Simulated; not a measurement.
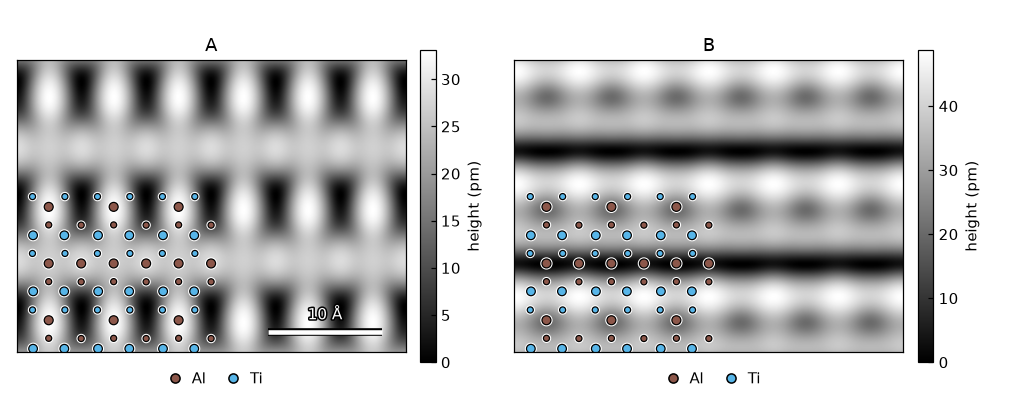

Two constant-current images of the same area of TiAl(101) (P4/mmm bulk, 4 atomic planes (those closer than 0.6 Å count as one), 7 Å, AlTi-terminated) with one Al vacancy in a 2 × 2 cell, one at −2.00 V (set point 9.1 × 10⁻⁶ e/Å³) and one at +0.50 V (1.2 × 10⁻⁵ e/Å³), with the atoms seen from above drawn over one corner (deeper ones smaller).

Images follow the Tersoff–Hamann model: the current is the local density of the sample's states between the Fermi level and the bias, at the tip's centre. Bias windows are sharp sums over the levels of the k mesh.

Level of theory: DFT PBE, scalar-relativistic, plane waves, PAW. Cutoff 420 eV, 11 × 6 k-points, Gaussian smearing 0.1 eV, dipole correction. The slab is a cut without reconstruction beyond its cell, at the source's lattice constants, with its lower half held fixed and the rest relaxed. The defects repeat every 5.7 Å and interact, so states at the Fermi level and the work function belong to this dense array. No spin polarisation. The run warns that the functional's potential is rough in the thin density of the vacuum, where the tip is; weak contrasts and barriers may feel it.

**Which image shows the filled states?**

Image A. The filled states (−2.00 V) are brightest over the top Al atoms next to the vacancy, the empty states (+0.50 V) over points 1.6 Å to the side of the top Ti atoms.

Run times: of two timed runs behind this (inputs of 31 atoms), the shorter needed 3.2 min of wall time and the longer 9.3 min, on 4 threads of Arm Neoverse V2. Among them: PBE relaxation, 3.2 min. Launch command: `dft run input.yaml --threads 4 --pin off --max-ram 8847MiB --backend cpu --events-out ev --progress --plain --runs-dir out`. The hosts were shared, and the program was a development build.
